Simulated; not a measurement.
# ³⁹K MAS NMR of KAsF₆ at two fields

KAsF₆, trigonal, space group R3̄m (No. 166). The field gradients at the nuclei come from a PBE calculation by the program. ³⁹K has spin 3/2. Drawn is its central transition under fast spinning, to second order in the quadrupolar coupling, with 3.2 ppm of broadening; dotted lines mark the isotropic shift.

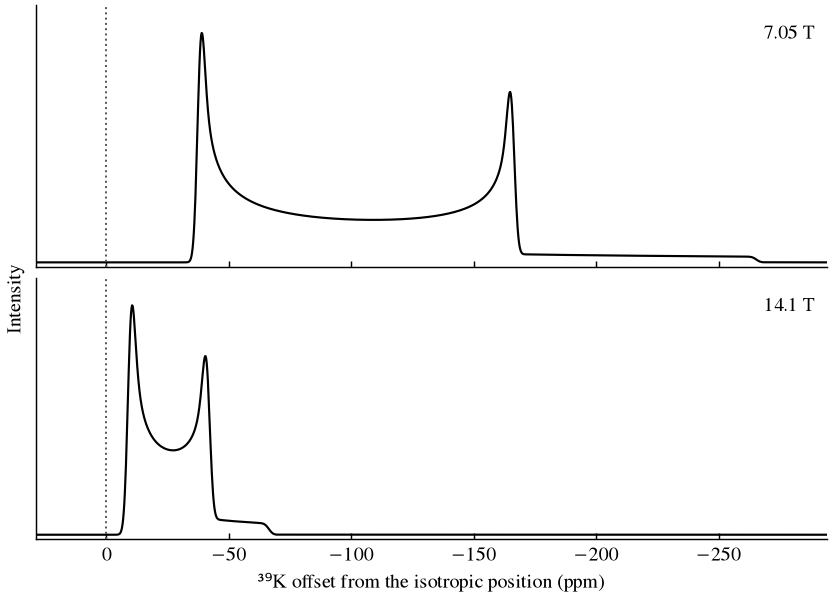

| site | neighbours | atoms in the computed cell | C_Q (MHz) | η |
| --- | --- | --- | --- | --- |
| K | 12 F at 2.82 to 2.95 Å | 1 | 0.91 | 0.00 |

The steps and horns of the line aren't separate sites; they belong to crystallites turned differently against the field. The second-order effect pulls the line to the right of its isotropic position, the centre of gravity of K by 106.2 ppm at 7.05 T and by 26.5 ppm at 14.1 T. In ppm it falls with the square of the field, so the width shrinks by the same factor, 4.0. NMR of KAsF₆ has been measured on another structure (R3̄).

The run (SCF and fields at the nuclei, PBE, KAsF6, 8 atoms, k-mesh 4×4×4, cutoff 420 eV) took 5.3 s on 4 threads of Intel Xeon Platinum 8175M at 2.50GHz (Skylake/Cascade Lake), shared host.
